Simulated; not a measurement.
# MgNi3C (Pm-3m): magnetic orders compared

Aim: at the geometry relaxed with parallel moments, start MgNi3C (Pm-3m) in several magnetic orders and compare their energies.

Method: DFT PBE, scalar-relativistic, plane waves, PAW.

## (1) Starting point

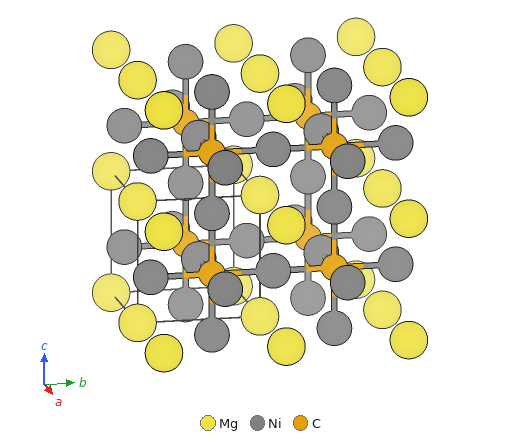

Start, viewed slightly off an axis; magnesium yellow, nickel grey, carbon amber. 2×2×2 cells are drawn. Atoms on the faces are drawn again on the opposite ones.

Coordinates:

```xyz
5
Lattice="3.8127 0.0000 0.0000 0.0000 3.8127 0.0000 0.0000 0.0000 3.8127" Properties=species:S:1:pos:R:3 pbc="T T T"
Mg    0.0000    0.0000    0.0000
Ni    0.0000    1.9063    1.9063
Ni    1.9063    0.0000    1.9063
Ni    1.9063    1.9063    0.0000
C     1.9063    1.9063    1.9063
```

This cell comes from an earlier session at PBE: 11.085 Å³/atom at 0.09 GPa, on a 4×4×4 mesh.

## (2) Ferrimagnetic, in the cell as typed

input.yaml reads:

```yaml
crystal:
  lattice:
    - [3.8126881717, 0.0, 0.0]
    - [0.0, 3.8126881717, 0.0]
    - [0.0, 0.0, 3.8126881717]
  atoms:
    - { symbol: Mg, position: [0.0, 0.0, 0.0] }
    - { symbol: Ni, position: [0.0, 0.5, 0.5], spin: 0.8 }
    - { symbol: Ni, position: [0.5, 0.0, 0.5], spin: 0.8 }
    - { symbol: Ni, position: [0.5, 0.5, 0.0], spin: -0.8 }
    - { symbol: C, position: [0.5, 0.5, 0.5] }
basis:
  ecutwfc: 300
  ecutrho_ratio: 4
kpoints:
  mp_grid: { grid: [4, 4, 4] }
hamiltonian:
  xc: pbe
scf:
  occupations: { method: gaussian, width: 0.05 }
  lower_state_search: "off"
output:
  forces: true
  stress: true
  eigenvalues: true
  populations: true
magnetization:
  spin_polarized: true
```

Started as:

```console
$ dft run input.yaml --threads 2 --pin off --max-ram 5120MiB --backend cpu --events-out ev --progress --plain --runs-dir out
```

Log (excerpt; [...] marks lines left out):

```text
Warning: basis.ecutwfc = 300 eV is below the records' recommended 420 eV, and the density's cutoff is lower with it unless basis.ecutrho_ratio is high enough to keep the records' density cutoff: compare with a run at a higher cutoff
Warning: basis.ecutrho_ratio = 4 (ecutrho = 1200 eV) is below the records' recommended 1680 eV
Warning: RAYON_NUM_THREADS=2 ignored (pool sized by the plan → 2); use --threads N
[...]
Pseudopotentials: kind: paw
Pseudopotential: Mg, paw, valence charge 10, recommended cutoff 420 eV (normal), Mg.paw
Pseudopotential: Ni, paw, valence charge 18, recommended cutoff 420 eV (normal), Ni.paw
Pseudopotential: C, paw, valence charge 4, recommended cutoff 420 eV (normal), C.paw
Functional definition: PBE
[...]
Crystal: 5 atoms, lattice volume = 55.423 Å³
Basis set: ecut = 300 eV, 619 PW (Γ), exchange–correlation on 48×48×48 points (8 copies of the dense FFT grid, shifted against one another)
Bands: 43, of which v1, the nominal top of the filled ones, is band 34 counted from 1 (33 counted from 0)
Symmetry: 16 space group operations
Space group: P4/mmm (ITA 123), of the structure as read, at distance tolerance 3.8e-5 Å
Magnetic group: BNS 123.339 (UNI 999), of the structure as read, at distance tolerance 3.8e-5 Å
k-points: 18 of 64
[...]
Starting moments: Σ|m| = 2.4 μB on 3 of 5 sites
[...]
SCF iter   1: F=—  HF=-19693.608351 eV  |F-HF|=—  |Δ(HF+E_count)|=         —  Δρ=5.95e-2 (↑5.39e-2 ↓5.95e-2)  dr2=1.47e0  dr2_m=8.99e-1  M=0.376 μB ∫|m|=1.127 μB  β_m=0.30  ethr=2.17e-3  ⟨swp⟩=1.4  Hψ=6809  notcnv=0
[...]
spin=Collinear: Kerker preconditioning applied to the charge; magnetization (m = ρ↑ − ρ↓) channel mixes plain (no charge-response kernel on spin).
[...]
WARN: the starting moments were not kept: the SCF closed with an absolute magnetisation of 5.8e-6 μB, where they sum to 2.4 μB in size (3 sites). That is at most 0.1 of that sum. Measured as dr2_m measures the in/out step, that magnetisation stands 2.7e-11 eV from none, at or under the [...]
SCF converged after 24 iterations
Magnetization: -0.0000 μB (34.0000 up, 34.0000 down)
Absolute magnetization: 0.0000 μB (∫|ρ↑−ρ↓|, with the PAW one-centre terms)
Spin contamination: 0.0000 ħ² per cell (⟨S²⟩ above its minimum at these occupations)
Per-site moments (μB) at R_I (Å): [(4.961412489447847e-8, 1.112090785063009), (-1.5445648931145985e-6, 0.7863669354131251), (-1.544564893214656e-6, 0.7863669354131251), (-1.996666466806105e-6, 0.7863669354131251), (-1.9151850712712948e-7, 0.7863669354131251)]
Free energy (F): -19693.579631 eV
[...]
E sigma→0 (E₀):  -19693.576845 eV
Entropy (-TS):   -0.005571 eV (-1.114 meV/atom)
Fermi energy:    14.351142 eV
[...]
--- Forces (eV/Å), atoms counted from 1 ---
  atom   1  Mg     0.00000000     0.00000000     0.00000000
  atom   2  Ni     0.00000000     0.00000000     0.00000000
  atom   3  Ni     0.00000000     0.00000000     0.00000000
  atom   4  Ni     0.00000000     0.00000000     0.00000000
  atom   5  C      0.00000000    -0.00000000     0.00000000
[...]
--- Stress (GPa, compression-positive) ---
        0.086148       0.000000       0.000000
        0.000000       0.086148       0.000000
        0.000000       0.000000       0.085743
  P = ⅓ Tr σ = 0.0860 GPa (0.860 kbar)
--- Band table (eV; the first three rows and the last of 36) ---
[...]
--- Löwdin populations: 5 sites ---
  site symbol       q [e]    m [muB]
     0     Mg      8.9539     0.0000
     1     Ni     17.7113    -0.0000
     2     Ni     17.7113    -0.0000
     3     Ni     17.7113    -0.0000
     4      C      5.0008    -0.0000
  spilling = 0.013402 (of n_electrons = 68.000000)
```

Run time: 3.5 s. Hardware: 2 threads of Intel Xeon Platinum 8488C (Sapphire Rapids), shared host; peak memory 0.37 GiB.

Read off: volume 11.085 Å³/atom, pressure 0.09 GPa, metallic, no moment left.

In this order, neighbours among magnetic atoms: 2.66667 of 8 parallel, 6 of 6 parallel (shell by shell, nearest first).

## (3) Ferromagnetic, larger cell

input.yaml reads:

```yaml
crystal:
  lattice:
    - [0.0, 3.8126881717, 3.8126881717]
    - [3.8126881717, 0.0, 3.8126881717]
    - [3.8126881717, 3.8126881717, 0.0]
  atoms:
    - { symbol: Mg, position: [0.0, 0.0, 0.0] }
    - { symbol: Ni, position: [0.5, 0.0, 0.0], spin: 0.8 }
    - { symbol: Ni, position: [0.0, 0.5, 0.0], spin: 0.8 }
    - { symbol: Ni, position: [0.0, 0.0, 0.5], spin: 0.8 }
    - { symbol: C, position: [0.25, 0.25, 0.25] }
    - { symbol: Mg, position: [0.5, 0.5, 0.5] }
    - { symbol: Ni, position: [1.0, 0.5, 0.5], spin: 0.8 }
    - { symbol: Ni, position: [0.5, 1.0, 0.5], spin: 0.8 }
    - { symbol: Ni, position: [0.5, 0.5, 1.0], spin: 0.8 }
    - { symbol: C, position: [0.75, 0.75, 0.75] }
basis:
  ecutwfc: 300
  ecutrho_ratio: 4
kpoints:
  mp_grid: { grid: [4, 4, 4] }
hamiltonian:
  xc: pbe
scf:
  occupations: { method: gaussian, width: 0.05 }
  lower_state_search: "off"
output:
  forces: true
  stress: true
  eigenvalues: true
  populations: true
magnetization:
  spin_polarized: true
```

Started as:

```console
$ dft run input.yaml --threads 2 --pin off --max-ram 5120MiB --backend cpu --events-out ev --progress --plain --runs-dir out
```

Log (excerpt; [...] marks lines left out):

```text
Warning: basis.ecutwfc = 300 eV is below the records' recommended 420 eV, and the density's cutoff is lower with it unless basis.ecutrho_ratio is high enough to keep the records' density cutoff: compare with a run at a higher cutoff
Warning: basis.ecutrho_ratio = 4 (ecutrho = 1200 eV) is below the records' recommended 1680 eV
Warning: RAYON_NUM_THREADS=2 ignored (pool sized by the plan → 2); use --threads N
[...]
[... 5 set-up lines as earlier in the session ...]
[...]
Crystal: 10 atoms, lattice volume = 110.847 Å³
Basis set: ecut = 300 eV, 1291 PW (Γ), exchange–correlation on 64×64×64 points (8 copies of the dense FFT grid, shifted against one another)
Bands: 85, of which v1, the nominal top of the filled ones, is band 68 counted from 1 (67 counted from 0)
Symmetry: 96 space group operations
Space group: Pm-3m (ITA 221), of the structure as read, at distance tolerance 4.8e-5 Å
[...]
WARN: the starting moments were not kept: the SCF closed with an absolute magnetisation of 5.0e-6 μB, where they sum to 4.8 μB in size (6 sites). That is at most 0.1 of that sum. Measured as dr2_m measures the in/out step, that magnetisation stands 7.4e-12 eV from none, at or under the [...]
Free energy (F): -39387.153364 eV
[...]
E sigma→0 (E₀):  -39387.149467 eV
Entropy (-TS):   -0.007793 eV (-0.779 meV/atom)
Fermi energy:    14.399021 eV
[...]
--- Forces (eV/Å), atoms counted from 1 ---
  atom   1  Mg     0.00000000    -0.00000000    -0.00000000
  atom   2  Ni     0.00000000     0.00000000    -0.00000000
  atom   3  Ni     0.00000000    -0.00000000     0.00000000
  atom   4  Ni     0.00000000    -0.00000000     0.00000000
  atom   5  C      0.00000000     0.00000000     0.00000000
  atom   6  Mg     0.00000000    -0.00000000    -0.00000000
  atom   7  Ni     0.00000000     0.00000000    -0.00000000
  atom   8  Ni     0.00000000    -0.00000000     0.00000000
[...]
--- Stress (GPa, compression-positive) ---
        0.498323      -0.000000      -0.000000
        0.000000       0.498323       0.000000
       -0.000000       0.000000       0.498323
  P = ⅓ Tr σ = 0.4983 GPa (4.983 kbar)
--- Band table (eV; the first three rows and the last of 16) ---
[...]
--- Löwdin populations: 10 sites ---
  site symbol       q [e]    m [muB]
     0     Mg      8.9375     0.0000
     1     Ni     17.7219     0.0000
     2     Ni     17.7219     0.0000
     3     Ni     17.7219     0.0000
     4      C      5.0204     0.0000
     5     Mg      8.9375     0.0000
     6     Ni     17.7219     0.0000
     7     Ni     17.7219     0.0000
     8     Ni     17.7219     0.0000
     9      C      5.0204     0.0000
  spilling = 0.012889 (of n_electrons = 136.000000)
```

It took 6.2 s on 2 threads of Intel Xeon Platinum 8488C (Sapphire Rapids), shared host; peak memory 0.45 GiB.

Result: volume 11.085 Å³/atom, pressure 0.50 GPa, no gap, no moment left.

## (4) Antiferromagnetic, propagation vector (1/2, 1/2, 1/2)

input.yaml: that of step 3 with these lines changed.

```diff
@@ -12,5 +12,5 @@
     - { symbol: Mg, position: [0.5, 0.5, 0.5] }
-    - { symbol: Ni, position: [1.0, 0.5, 0.5], spin: 0.8 }
-    - { symbol: Ni, position: [0.5, 1.0, 0.5], spin: 0.8 }
-    - { symbol: Ni, position: [0.5, 0.5, 1.0], spin: 0.8 }
+    - { symbol: Ni, position: [1.0, 0.5, 0.5], spin: -0.8 }
+    - { symbol: Ni, position: [0.5, 1.0, 0.5], spin: -0.8 }
+    - { symbol: Ni, position: [0.5, 0.5, 1.0], spin: -0.8 }
     - { symbol: C, position: [0.75, 0.75, 0.75] }
```

Started as:

```console
$ dft run input.yaml --threads 2 --pin off --max-ram 5120MiB --backend cpu --events-out ev --progress --plain --runs-dir out
```

Log (excerpt; [...] marks lines left out):

```text
Warning: basis.ecutwfc = 300 eV is below the records' recommended 420 eV, and the density's cutoff is lower with it unless basis.ecutrho_ratio is high enough to keep the records' density cutoff: compare with a run at a higher cutoff
Warning: basis.ecutrho_ratio = 4 (ecutrho = 1200 eV) is below the records' recommended 1680 eV
Warning: RAYON_NUM_THREADS=2 ignored (pool sized by the plan → 2); use --threads N
[...]
[... 5 set-up lines as earlier in the session ...]
[...]
Crystal: 10 atoms, lattice volume = 110.847 Å³
Basis set: ecut = 300 eV, 1291 PW (Γ), exchange–correlation on 64×64×64 points (8 copies of the dense FFT grid, shifted against one another)
Bands: 85, of which v1, the nominal top of the filled ones, is band 68 counted from 1 (67 counted from 0)
Symmetry: 12 space group operations
Space group: R-3m (ITA 166), of the structure as read, at distance tolerance 4.8e-5 Å
[...]
WARN: the starting moments were not kept: the SCF closed with an absolute magnetisation of 5.1e-6 μB, where they sum to 4.8 μB in size (6 sites). That is at most 0.1 of that sum. Measured as dr2_m measures the in/out step, that magnetisation stands 2.6e-12 eV from none, at or under the [...]
Free energy (F): -39387.153364 eV
[...]
E sigma→0 (E₀):  -39387.149467 eV
Entropy (-TS):   -0.007793 eV (-0.779 meV/atom)
Fermi energy:    14.399003 eV
[...]
--- Forces (eV/Å), atoms counted from 1 ---
  atom   1  Mg    -0.00000000     0.00000000     0.00000000
  atom   2  Ni     0.00000000     0.00000000     0.00000000
  atom   3  Ni     0.00000000    -0.00000000     0.00000000
  atom   4  Ni     0.00000000     0.00000000     0.00000000
  atom   5  C     -0.00000000    -0.00000000    -0.00000000
  atom   6  Mg     0.00000000     0.00000000     0.00000000
  atom   7  Ni     0.00000000    -0.00000000     0.00000000
  atom   8  Ni     0.00000000     0.00000000     0.00000000
[...]
--- Stress (GPa, compression-positive) ---
        0.498542       0.000001       0.000001
        0.000001       0.498542       0.000001
        0.000001       0.000001       0.498542
  P = ⅓ Tr σ = 0.4985 GPa (4.985 kbar)
--- Band table (eV; the first three rows and the last of 26) ---
[...]
--- Löwdin populations: 10 sites ---
  site symbol       q [e]    m [muB]
     0     Mg      8.9375    -0.0000
     1     Ni     17.7219     0.0000
     2     Ni     17.7219     0.0000
     3     Ni     17.7219     0.0000
     4      C      5.0204     0.0000
     5     Mg      8.9375     0.0000
     6     Ni     17.7219    -0.0000
     7     Ni     17.7219    -0.0000
     8     Ni     17.7219    -0.0000
     9      C      5.0204     0.0000
  spilling = 0.012889 (of n_electrons = 136.000000)
```

Wall time 6.1 s (2 threads of Intel Xeon Platinum 8488C (Sapphire Rapids), shared host); peak memory 0.5 GiB.

Result: volume 11.085 Å³/atom, pressure 0.50 GPa, metallic, no moment left.

In this order, neighbours among magnetic atoms: 4 of 8 parallel, 0 of 6 parallel (shell by shell, nearest first).

## (5) Ferromagnetic, larger cell

input.yaml reads:

```yaml
crystal:
  lattice:
    - [3.8126881717, 0.0, 0.0]
    - [0.0, 3.8126881717, 0.0]
    - [0.0, 0.0, 7.6253763434]
  atoms:
    - { symbol: Mg, position: [0.0, 0.0, 0.0] }
    - { symbol: Ni, position: [0.0, 0.5, 0.25], spin: 0.8 }
    - { symbol: Ni, position: [0.5, 0.0, 0.25], spin: 0.8 }
    - { symbol: Ni, position: [0.5, 0.5, 0.0], spin: 0.8 }
    - { symbol: C, position: [0.5, 0.5, 0.25] }
    - { symbol: Mg, position: [0.0, 0.0, 0.5] }
    - { symbol: Ni, position: [0.0, 0.5, 0.75], spin: 0.8 }
    - { symbol: Ni, position: [0.5, 0.0, 0.75], spin: 0.8 }
    - { symbol: Ni, position: [0.5, 0.5, 0.5], spin: 0.8 }
    - { symbol: C, position: [0.5, 0.5, 0.75] }
basis:
  ecutwfc: 300
  ecutrho_ratio: 4
kpoints:
  mp_grid: { grid: [4, 4, 2] }
hamiltonian:
  xc: pbe
scf:
  occupations: { method: gaussian, width: 0.05 }
  lower_state_search: "off"
output:
  forces: true
  stress: true
  eigenvalues: true
  populations: true
magnetization:
  spin_polarized: true
```

Started as:

```console
$ dft run input.yaml --threads 2 --pin off --max-ram 5120MiB --backend cpu --events-out ev --progress --plain --runs-dir out
```

Log (excerpt; [...] marks lines left out):

```text
Warning: basis.ecutwfc = 300 eV is below the records' recommended 420 eV, and the density's cutoff is lower with it unless basis.ecutrho_ratio is high enough to keep the records' density cutoff: compare with a run at a higher cutoff
Warning: basis.ecutrho_ratio = 4 (ecutrho = 1200 eV) is below the records' recommended 1680 eV
Warning: RAYON_NUM_THREADS=2 ignored (pool sized by the plan → 2); use --threads N
[...]
[... 5 set-up lines as earlier in the session ...]
[...]
Crystal: 10 atoms, lattice volume = 110.847 Å³
Basis set: ecut = 300 eV, 1261 PW (Γ), exchange–correlation on 48×48×90 points (8 copies of the dense FFT grid, shifted against one another)
Bands: 85, of which v1, the nominal top of the filled ones, is band 68 counted from 1 (67 counted from 0)
Symmetry: 32 space group operations
[... 1 set-up line as earlier in the session ...]
[...]
WARN: the starting moments were not kept: the SCF closed with an absolute magnetisation of 2.8e-5 μB, where they sum to 4.8 μB in size (6 sites). That is at most 0.1 of that sum. Measured as dr2_m measures the in/out step, that magnetisation stands 3.5e-10 eV from none, at or under the [...]
Free energy (F): -39387.159262 eV
[...]
E sigma→0 (E₀):  -39387.153691 eV
Entropy (-TS):   -0.011142 eV (-1.114 meV/atom)
Fermi energy:    14.351147 eV
[...]
--- Forces (eV/Å), atoms counted from 1 ---
  atom   1  Mg     0.00000000    -0.00000000     0.00000000
  atom   2  Ni     0.00000000     0.00000000     0.00000000
  atom   3  Ni     0.00000000     0.00000000     0.00000000
  atom   4  Ni     0.00000000     0.00000000     0.00000000
  atom   5  C      0.00000000     0.00000000     0.00000000
  atom   6  Mg    -0.00000000    -0.00000000    -0.00000000
  atom   7  Ni     0.00000000     0.00000000     0.00000000
  atom   8  Ni     0.00000000     0.00000000     0.00000000
[...]
--- Stress (GPa, compression-positive) ---
        0.085932      -0.000000       0.000000
        0.000000       0.085932       0.000000
        0.000000       0.000000       0.085914
  P = ⅓ Tr σ = 0.0859 GPa (0.859 kbar)
--- Band table (eV; the first three rows and the last of 24) ---
[...]
--- Löwdin populations: 10 sites ---
  site symbol       q [e]    m [muB]
     0     Mg      8.9539     0.0000
     1     Ni     17.7113    -0.0000
     2     Ni     17.7113    -0.0000
     3     Ni     17.7113     0.0000
     4      C      5.0008    -0.0000
     5     Mg      8.9539     0.0000
     6     Ni     17.7113    -0.0000
     7     Ni     17.7113    -0.0000
     8     Ni     17.7113     0.0000
     9      C      5.0008    -0.0000
  spilling = 0.013402 (of n_electrons = 136.000000)
```

Wall time 13 s (2 threads of Intel Xeon Platinum 8488C (Sapphire Rapids), shared host); peak memory 0.48 GiB.

Result: volume 11.085 Å³/atom, pressure 0.09 GPa, a metal on this mesh, no moment left.

## (6) Antiferromagnetic, propagation vector (0, 0, 1/2)

input.yaml: that of step 5 with these lines changed.

```diff
@@ -8,3 +8,3 @@
     - { symbol: Ni, position: [0.0, 0.5, 0.25], spin: 0.8 }
-    - { symbol: Ni, position: [0.5, 0.0, 0.25], spin: 0.8 }
+    - { symbol: Ni, position: [0.5, 0.0, 0.25], spin: -0.8 }
     - { symbol: Ni, position: [0.5, 0.5, 0.0], spin: 0.8 }
@@ -12,5 +12,5 @@
     - { symbol: Mg, position: [0.0, 0.0, 0.5] }
-    - { symbol: Ni, position: [0.0, 0.5, 0.75], spin: 0.8 }
+    - { symbol: Ni, position: [0.0, 0.5, 0.75], spin: -0.8 }
     - { symbol: Ni, position: [0.5, 0.0, 0.75], spin: 0.8 }
-    - { symbol: Ni, position: [0.5, 0.5, 0.5], spin: 0.8 }
+    - { symbol: Ni, position: [0.5, 0.5, 0.5], spin: -0.8 }
     - { symbol: C, position: [0.5, 0.5, 0.75] }
```

Started as:

```console
$ dft run input.yaml --threads 2 --pin off --max-ram 5120MiB --backend cpu --events-out ev --progress --plain --runs-dir out
```

Log (excerpt; [...] marks lines left out):

```text
Warning: basis.ecutwfc = 300 eV is below the records' recommended 420 eV, and the density's cutoff is lower with it unless basis.ecutrho_ratio is high enough to keep the records' density cutoff: compare with a run at a higher cutoff
Warning: basis.ecutrho_ratio = 4 (ecutrho = 1200 eV) is below the records' recommended 1680 eV
Warning: RAYON_NUM_THREADS=2 ignored (pool sized by the plan → 2); use --threads N
[...]
[... 5 set-up lines as earlier in the session ...]
[...]
Crystal: 10 atoms, lattice volume = 110.847 Å³
Basis set: ecut = 300 eV, 1261 PW (Γ), exchange–correlation on 48×48×90 points (8 copies of the dense FFT grid, shifted against one another)
Bands: 85, of which v1, the nominal top of the filled ones, is band 68 counted from 1 (67 counted from 0)
Symmetry: 8 space group operations
Space group: P-4m2 (ITA 115), of the structure as read, at distance tolerance 4.8e-5 Å
[...]
WARN: the starting moments were not kept: the SCF closed with an absolute magnetisation of 8.6e-5 μB, where they sum to 4.8 μB in size (6 sites). That is at most 0.1 of that sum. Measured as dr2_m measures the in/out step, that magnetisation stands 3.6e-9 eV from none, at or under the [...]
Free energy (F): -39387.159262 eV
[...]
E sigma→0 (E₀):  -39387.153691 eV
Entropy (-TS):   -0.011142 eV (-1.114 meV/atom)
Fermi energy:    14.351150 eV
[...]
--- Forces (eV/Å), atoms counted from 1 ---
  atom   1  Mg     0.00000000     0.00000000     0.00000000
  atom   2  Ni    -0.00000000     0.00000000    -0.00000068
  atom   3  Ni     0.00000000     0.00000000    -0.00000065
  atom   4  Ni    -0.00000000     0.00000000     0.00000000
  atom   5  C     -0.00000000     0.00000000    -0.00000422
  atom   6  Mg    -0.00000000     0.00000000     0.00000000
  atom   7  Ni    -0.00000000     0.00000000     0.00000065
  atom   8  Ni    -0.00000000     0.00000000     0.00000068
[...]
--- Stress (GPa, compression-positive) ---
        0.085902       0.000000       0.000000
        0.000000       0.085902       0.000000
        0.000000       0.000000       0.085881
  P = ⅓ Tr σ = 0.0859 GPa (0.859 kbar)
--- Band table (eV; the first three rows and the last of 24) ---
[...]
--- Löwdin populations: 10 sites ---
  site symbol       q [e]    m [muB]
     0     Mg      8.9539     0.0000
     1     Ni     17.7113    -0.0000
     2     Ni     17.7113     0.0000
     3     Ni     17.7113    -0.0000
     4      C      5.0008    -0.0000
     5     Mg      8.9539     0.0000
     6     Ni     17.7113     0.0000
     7     Ni     17.7113    -0.0000
     8     Ni     17.7113    -0.0000
     9      C      5.0008    -0.0000
  spilling = 0.013402 (of n_electrons = 136.000000)
```

Run time: 13 s. Hardware: 2 threads of Intel Xeon Platinum 8488C (Sapphire Rapids), shared host; peak memory 0.46 GiB.

In short: volume 11.085 Å³/atom, pressure 0.09 GPa, metallic, no moment left.

In this order, neighbours among magnetic atoms: 2.66667 of 8 parallel, 4 of 6 parallel (shell by shell, nearest first).

(Continued in part 2 of 2.)
